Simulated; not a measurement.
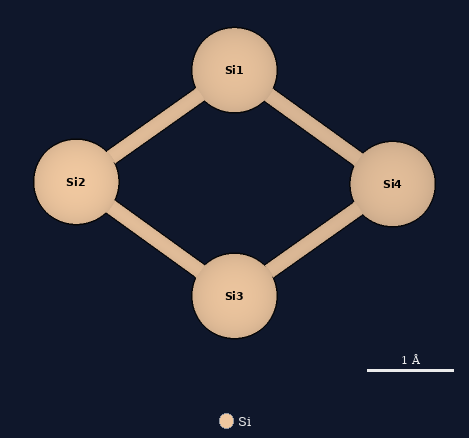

**Figure 1.** The structure (ball-and-stick view, seen on its broad side; atoms are numbered from 1 in the order of the input).

Single-point calculation, with input and output: Si$_{4}$ (charge +1)

The run: single-point calculation of Si$_{4}$, charge +1, multiplicity 10. Method and program: UKS r2SCAN0/6-31++G**.

Some settings of this run were made unusual or wrong on purpose. The geometry comes from this level: r2SCAN-D4/def2-TZVP. Figures and captions count atoms from 1; the log counts them from 0 in places.

**What the program printed**
```
Functional definition: r2SCAN0
  name "r2SCAN0"
  cite "Bursch, Neugebauer, Ehlert & Grimme, J. Chem. Phys. 156, 134105 (2022) doi:10.1063/5.0086040"
  cite "Furness, Kaplan, Ning, Perdew & Sun, J. Phys. Chem. Lett. 11, 8208 (2020) doi:10.1021/acs.jpclett.0c02405"
  cite "Furness, Kaplan, Ning, Perdew & Sun, J. Phys. Chem. Lett. 11, 9248 (2020) doi:10.1021/acs.jpclett.0c03077"
  parent r2scan
  parameter a = 0.25
  parameter k0 = 0.174
  parameter k1 = 0.065
  parameter a1 = 4.9479
  exchange = (1 - a)*r2scan_x(k0 = k0, k1 = k1, a1 = a1) + a*exact_x
  correlation = r2scan_c
these checks for a lower state are left out or cut short: stability, starts, cluster_reference, orbital_swaps, neighbouring_geometries, increment
756 factors; integrals over basis functions are off by at most 9.8e-4 eV
mean field evaluation 1: about -31482.6777 eV, gradient 1.7e1 eV
mean field evaluation 2: about -31483.4466 eV, gradient 1.4e1 eV
mean field evaluation 4: about -31485.1085 eV, gradient 4.8e-1 eV
mean field evaluation 8: about -31485.2998 eV, gradient 7.9e-3 eV
mean field evaluation 16: about -31485.2998 eV, gradient 3.8e-6 eV
mean field -31485.29981900 eV, -1157.0634268456 hartree, gradient 4.8e-6 eV, S^2 24.758477; 0 other end points of the search recorded, 0 dependent functions left out
the calculation of the forces begins
reference -31485.29984471 eV, -1157.0634277902 hartree; 32, 23 occupied and 60, 69 virtual orbitals, 756 factors
Total energy: -31485.29984471 eV, -1157.0634277902 hartree
Atom 0 at    -0.822202    -0.193055    -1.015485 Å, force    -2.070869    -0.487235    -2.557026 eV/Å
Atom 1 at    -1.297332    -0.645421     1.172604 Å, force    -1.888387    -0.939176     1.715072 eV/Å
Atom 2 at     0.823024     0.192548     1.016037 Å, force     2.064055     0.481965     2.548284 eV/Å
Atom 3 at     1.296520     0.645928    -1.173165 Å, force     1.895200     0.944445    -1.706330 eV/Å
Dipole moment:     0.000297     0.000172     0.000446 e Å
Checks for a lower state left out: stability, starts, cluster_reference, orbital_swaps, neighbouring_geometries, increment
```

The run was set up as follows.

**The input**
```yaml
crystal:
  periodic: [false, false, false]
  atoms:
    - {symbol: Si, position_ang: [-0.822202, -0.193055, -1.015485]}
    - {symbol: Si, position_ang: [-1.297332, -0.645421, 1.172604]}
    - {symbol: Si, position_ang: [0.823024, 0.192548, 1.016037]}
    - {symbol: Si, position_ang: [1.296520, 0.645928, -1.173165]}
basis:
  gaussian: {orbitals: "6-31++G**"}
total_charge: 1
magnetization: {spin_polarized: true, initial_magnetization: 9}
hamiltonian: {xc: {name: r2SCAN0}}
scf: {lower_state_search: off}
output: {forces: true}
```

Run as:
```bash
dft run in.yaml --threads 4 --pin off --events-out ev --progress --plain --max-ram 3916MiB
```

**What the run reported**

| quantity | value |
| --- | --- |
| outcome | converged |
| total energy | −31485.2998 eV |
| ⟨S²⟩ | 24.758 |
| largest force (length of the vector) | 3.326 eV/Å |
| hardware | 4 threads of Arm Neoverse N1, 23 GiB of memory available, shared host |
| wall time | 3.9 s (CPU time 13 s) |
| peak memory | 0.17 GiB |

**Diagnosis**

The input was spoiled on purpose: spin. The run converged all the same; its numbers are those of the faulty input and shouldn't be used.
